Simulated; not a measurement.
# Electron bands of MoS₂, by element

MoS₂ in the trigonal space group R3m; a = 3.160 Å and c = 18.450 Å. Computed with r²SCAN (a plane-wave cutoff of 500 eV and 10 × 10 × 10 k-points). The size of the dots shows how much of each state lies on each element, as shares of the weight projected on atoms.

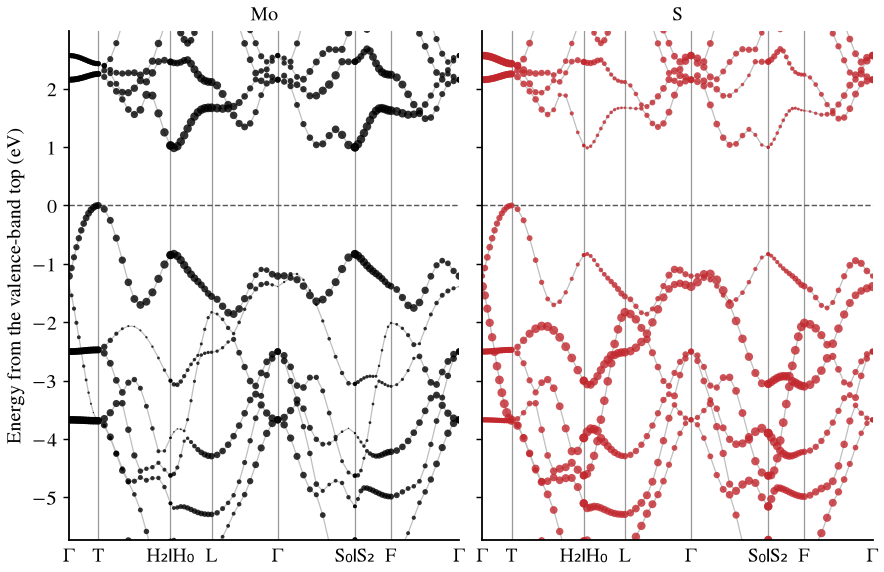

At the valence-band top, at T, 59 % of the weight lies on Mo and 41 % on S. At the conduction-band bottom, between H₀ and L (about 8 % of the way from H₀), 87 % of the weight lies on Mo and 13 % on S. Along this path the valence-band top lies at T and the conduction-band bottom between H₀ and L (about 8 % of the way from H₀). That makes an indirect gap of 0.99 eV. Vertical transitions start at 1.82 eV, between H₀ and L (about 8 % of the way from H₀). Spin–orbit coupling isn't included.

Measured cost: 66 s on 2 threads of Arm Neoverse V1, shared host (SCF, bands and DOS, r2SCAN, MoS2, 3 atoms, k-mesh 10×10×10, cutoff 500 eV, dense mesh 18×18×18).
